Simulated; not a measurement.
C₄H₁₂CuN₂P: single-point calculation

C₄H₁₂CuN₂P (Cu(amdMe)(PH3)), computed with RKS wB97/cc-pVDZ.

The geometry comes from this level: PBE-D4/def2-SVP. Figures and captions count atoms from 1; the log counts them from 0 in places.

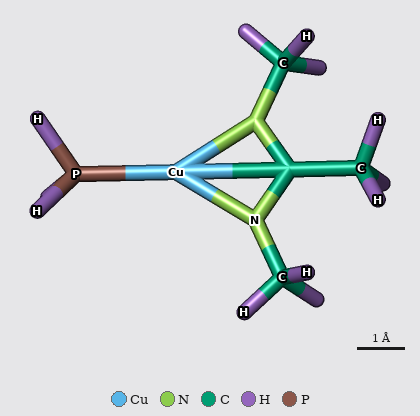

Fig. 1: The structure (stick view, seen at a tilt). Sticks mark near contacts. Bond lengths as drawn: Cu–N 2.04 Å, Cu–P 2.13 Å, C–C 1.51 Å, C–Cu 2.44 Å, C–H 1.11 to 1.12 Å, C–N 1.34 to 1.44 Å and H–P 1.44 Å.

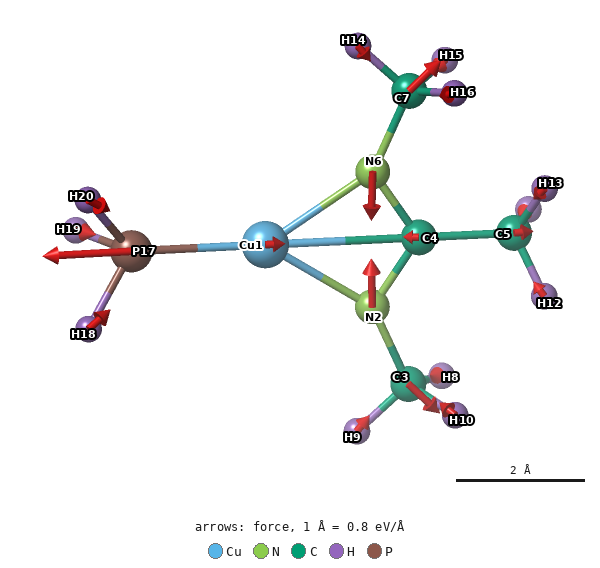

Fig. 2: Forces on the atoms as red arrows (ball-and-stick view, seen at a tilt; atoms are numbered from 1 in the order of the input). The largest act on P17 (1.14 eV/Å); N2, N6 (0.65 eV/Å); C3, C7 (0.57 eV/Å); H20 (0.40 eV/Å), among others. The geometry is not a stationary point of this energy.

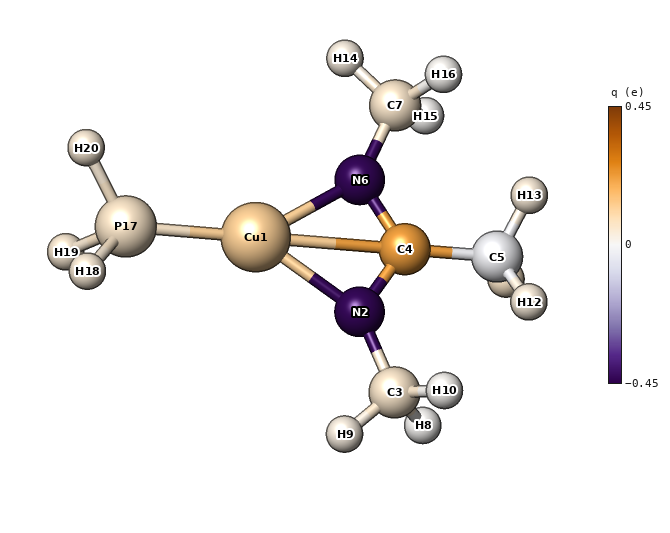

Fig. 3: Mulliken charges, as the colour of each atom (ball-and-stick view, seen at a tilt; atoms are numbered from 1 in the order of the input; Mulliken charges depend strongly on the basis). By element: Cu +0.12, N −0.43, C −0.02 to +0.22, H 0.00 to +0.06 and P +0.06 e.

The input and output of the run follow.

### The input
```yaml
crystal:
  periodic: [false, false, false]
  atoms:
    - {symbol: Cu, position_ang: [-0.782678, -1.354021, 0.037640]}
    - {symbol: N, position_ang: [1.039241, -0.437774, -0.008761]}
    - {symbol: C, position_ang: [2.466232, -0.596060, -0.037557]}
    - {symbol: C, position_ang: [0.437801, 0.758546, -0.000379]}
    - {symbol: C, position_ang: [1.193068, 2.068264, -0.019435]}
    - {symbol: N, position_ang: [-0.898984, 0.682281, 0.003804]}
    - {symbol: C, position_ang: [-1.747802, 1.840592, 0.000375]}
    - {symbol: H, position_ang: [2.956290, -0.124927, -0.926412]}
    - {symbol: H, position_ang: [2.718306, -1.675138, -0.074853]}
    - {symbol: H, position_ang: [2.987708, -0.183042, 0.863794]}
    - {symbol: H, position_ang: [1.356687, 2.403147, -1.066357]}
    - {symbol: H, position_ang: [2.188329, 1.972104, 0.455065]}
    - {symbol: H, position_ang: [0.630744, 2.869449, 0.497503]}
    - {symbol: H, position_ang: [-2.808254, 1.522484, -0.060310]}
    - {symbol: H, position_ang: [-1.572613, 2.527885, -0.864933]}
    - {symbol: H, position_ang: [-1.661477, 2.469821, 0.923365]}
    - {symbol: P, position_ang: [-1.846811, -3.199084, 0.081575]}
    - {symbol: H, position_ang: [-1.322163, -4.383895, 0.709001]}
    - {symbol: H, position_ang: [-2.171668, -3.830342, -1.166336]}
    - {symbol: H, position_ang: [-3.161965, -3.330288, 0.653221]}
basis:
  gaussian: {orbitals: cc-pVDZ}
hamiltonian: {xc: {name: wB97}}
scf: {omitted_lower_state_checks: [starts]}
output: {forces: true}
```

Run as:
```bash
dft run in.yaml --threads 4 --pin off --events-out ev --progress --plain --max-ram 4787MiB
```

### What the program printed
```
Functional definition: wB97
  name "wB97"
  cite "Chai & Head-Gordon, J. Chem. Phys. 128, 084106 (2008) doi:10.1063/1.2834918"
  cite "Becke, J. Chem. Phys. 107, 8554 (1997) doi:10.1063/1.475007"
  parameter omega = 0.4/bohr
  parameter cx1 = 1.13116
  parameter cx2 = -2.74915
  parameter cx3 = 12.0900
  parameter cx4 = -5.71642
  parameter css1 = -2.55352
  parameter css2 = 11.8926
  parameter css3 = -26.9452
  parameter css4 = 17.0927
  parameter cos1 = 3.99051
  parameter cos2 = -17.0066
  parameter cos3 = 1.07292
  parameter cos4 = 8.88211
  # The coefficients of nought are those of the uniform gas.
  exchange = spin_sum(e_x_unif_sr(omega)*poly(b97_u_x, 1, cx1, cx2, cx3, cx4)) + exact_x_lr(omega)
  correlation = spin_sum(e_c_pw_same_spin*poly(b97_u_same, 1, css1, css2, css3, css4))
      + integral(e_c_pw_opposite_spin*poly(b97_u_opposite, 1, cos1, cos2, cos3, cos4))
these checks for a lower state are left out or cut short: starts
2612 factors; their error is unknown
734 factors; integrals over basis functions are off by at most 2.7e-5 eV
mean field evaluation 1: about -61247.9863 eV, gradient 7.7e1 eV
mean field evaluation 2: about -61130.2834 eV, gradient 3.8e2 eV
mean field evaluation 4: about -61257.6415 eV, gradient 1.5e1 eV
mean field evaluation 8: about -61257.8890 eV, gradient 3.6e-1 eV
mean field evaluation 16: about -61257.8107 eV, gradient 1.3e-3 eV
mean field -61257.81067490 eV, -2251.1830202670 hartree, gradient 2.6e-5 eV, S^2 0.000000; 0 other end points of the search recorded, 0 dependent functions left out
the calculation of the forces begins
reference -61257.81065901 eV, -2251.1830196834 hartree; 47, 47 occupied and 158, 158 virtual orbitals, 2612 factors
Total energy: -61257.81065901 eV, -2251.1830196834 hartree
Atom 0 at    -0.782678    -1.354021     0.037640 Å, force     0.126955     0.222531    -0.000157 eV/Å
Atom 1 at     1.039241    -0.437774    -0.008761 Å, force    -0.571102     0.310304     0.020006 eV/Å
Atom 2 at     2.466232    -0.596060    -0.037557 Å, force     0.553059     0.146125     0.010219 eV/Å
Atom 3 at     0.437801     0.758546    -0.000379 Å, force    -0.098698    -0.170551    -0.043458 eV/Å
Atom 4 at     1.193068     2.068264    -0.019435 Å, force     0.125279     0.219995    -0.030107 eV/Å
Atom 5 at    -0.898984     0.682281     0.003804 Å, force     0.552775    -0.339307     0.009603 eV/Å
Atom 6 at    -1.747802     1.840592     0.000375 Å, force    -0.149219     0.549863     0.024431 eV/Å
Atom 7 at     2.956290    -0.124927    -0.926412 Å, force    -0.165596    -0.108275     0.198215 eV/Å
Atom 8 at     2.718306    -1.675138    -0.074853 Å, force    -0.097217     0.243622     0.006136 eV/Å
Atom 9 at     2.987708    -0.183042     0.863794 Å, force    -0.177198    -0.097753    -0.210552 eV/Å
Atom 10 at     1.356687     2.403147    -1.066357 Å, force    -0.069061    -0.129405     0.223498 eV/Å
Atom 11 at     2.188329     1.972104     0.455065 Å, force    -0.215701    -0.023168    -0.087489 eV/Å
Atom 12 at     0.630744     2.869449     0.497503 Å, force     0.083048    -0.197527    -0.095002 eV/Å
Atom 13 at    -2.808254     1.522484    -0.060310 Å, force     0.260126     0.037346     0.009957 eV/Å
Atom 14 at    -1.572613     2.527885    -0.864933 Å, force    -0.013603    -0.202400     0.189008 eV/Å
Atom 15 at    -1.661477     2.469821     0.923365 Å, force     0.008414    -0.195364    -0.218650 eV/Å
Atom 16 at    -1.846811    -3.199084     0.081575 Å, force    -0.573698    -0.987350     0.055846 eV/Å
Atom 17 at    -1.322163    -4.383895     0.709001 Å, force    -0.022524     0.360037    -0.150191 eV/Å
Atom 18 at    -2.171668    -3.830342    -1.166336 Å, force     0.110335     0.200060     0.227251 eV/Å
Atom 19 at    -3.161965    -3.330288     0.653221 Å, force     0.333625     0.161215    -0.138563 eV/Å
Dipole moment:    -0.252025    -0.438431    -0.006553 e Å
Checks for a lower state left out: starts
```

### Key numbers

| quantity | value |
| --- | --- |
| outcome | converged |
| total energy | −61257.8107 eV |
| SCF solution under orbital rotations | stable |
| largest force (length of the vector) | 1.143 eV/Å |
| dipole moment | 2.43 D |
| hardware | 4 threads of Arm Neoverse N1, 23 GiB of memory available, shared host |
| wall time | 25 s (CPU time 93 s) |
| peak memory | 0.77 GiB |
